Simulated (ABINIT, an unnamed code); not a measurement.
## Hf (Hafnium): vibrational entropy S against temperature, fitted and tested on a withheld row

System: Hf (Hafnium), 2 Hf in the cell, space group P6_3/mmc. Cell as run: a = 3.163, b = 3.163, c = 5.010 Å, angles 90.0, 90.0, 120.0°, 2 atoms.

Method: DFT PBEsol, scalar-relativistic, plane waves, PseudoDojo norm-conserving pseudopotentials (ABINIT 10.8.3). Settings shared by all rows: cutoff 25 Ha, 12×12×6 k-mesh, nonlocal form Legendre, Gaussian occupations, smearing width 0.01 Ha, 3×3×2 q-mesh, DOS mesh 16×16×9. The base run prints -0.54 GPa, mostly the error of a finite basis; the relaxation, with a smoothed and higher cutoff, had brought the cell to rest. These are harmonic frequencies at zero temperature: anharmonic shifts and linewidths and thermal expansion are left out. Spin-orbit coupling is left out, which can matter for the heavy elements here. Electron-phonon sums were run after this but are left out, since no second program bore their λ out within 30 %; a λ that a log prints is not taken as a result. The cutoff lies under the value recommended for these files.

Harmonic thermodynamic functions per atom, summed over the density of states scaled to three modes an atom; melting is ignored.

Results; the value marked ? is withheld:

```
temperature (K)  vibrational entropy S (J/mol-atom/K)
              0                                  0.00
             50                                  7.03
            100                                 19.07
            200                                 34.71
            300                                 44.50
            400                                     ?
            500                                 57.07
            600                                 61.59
            700                                 65.42
            800                                 68.74
            900                                 71.67
           1000                                 74.29
```

Q: Fit the rows given and predict the vibrational entropy S at temperature = 400 K.

**Law.** At high temperature the harmonic entropy is S = 3R [ln(T/θ₀) + 1] + b/T², with kθ₀ the geometric mean of ħω, so S − 3R ln T is a straight line in 1/T² (3R = 24.943 J/(mol K), T in K). Only rows from 300 K up are used. In symbols, S − 3R ln T = c0 + c1 (10⁴/T²), with vibrational entropy S in J/mol-atom/K.

**Fit.** Least squares on 7 rows: the means are 0.0338953 for 10⁴/T² and -97.9553 for S − 3R ln T; the sums about the means are Sxx = 0.00758787 and Sxy = 0.0179679. So c1 = Sxy/Sxx = 2.368 and c0 = -97.9553 − c1 × 0.0338953 = -98.0356.

```
temperature (K)    10⁴/T²  S − 3R ln T  computed     fit  computed − fit
            300   0.11111     -97.7717     44.50  44.499           0.001
            500      0.04     -97.9435     57.07  57.073          -0.003
            600  0.027778     -97.9712     61.59  61.591          -0.001
            700  0.020408     -97.9862     65.42  65.419           0.001
            800  0.015625     -97.9969     68.74  68.738           0.002
            900  0.012346     -98.0049     71.67  71.668           0.002
           1000      0.01     -98.0129     74.29  74.291          -0.001
```

The intercept is 3R (1 − ln θ₀), so θ₀ = exp(1 − c0/3R) = 138 K, or 96.2 cm⁻¹.

**Prediction.** At temperature = 400 K, 10⁴/T² = 0.0625, the fit gives S − 3R ln T = -97.8876, so the law predicts 51.560 J/mol-atom/K. The computed value is 51.56 J/mol-atom/K, within one unit of its last digit of the prediction. The row lies between fitted rows, so this is an interpolation.

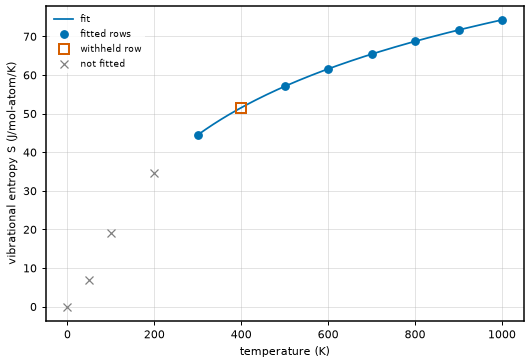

The rows, the fitted law and the withheld row.

Wall times in the study that this comes from, which may hold more runs than are used here (ABINIT, PBEsol, Hf, 2 atoms, k-mesh 12×12×6, cutoff 25 Ha), on shared hosts:

| run | q-mesh | hardware | wall time |
| --- | --- | --- | --- |
| single point | – | 8 MPI ranks of Arm Neoverse V2 | 12 s |
| phonons by linear response | 3×3×2 | 8 MPI ranks of Arm Neoverse V2 | 20 min |
| phonon density of states | 3×3×2 | 1 thread of Arm Neoverse V2 | 0.57 s |

Each time is that of one step. Some steps read the files of earlier runs, which need not all be listed here.

[Host names and launcher messages were left out of these logs when they were recorded.]

[Logs are printed without paths, hosts, clocks, repeated set-up lines and the standing remarks that a program may print on its own settings, such as how far it seeks lower states.]

[Hosts, paths, dates, database ids (printed as entryN), source tags and the programs' standing remarks are cut or masked in the printed files.]
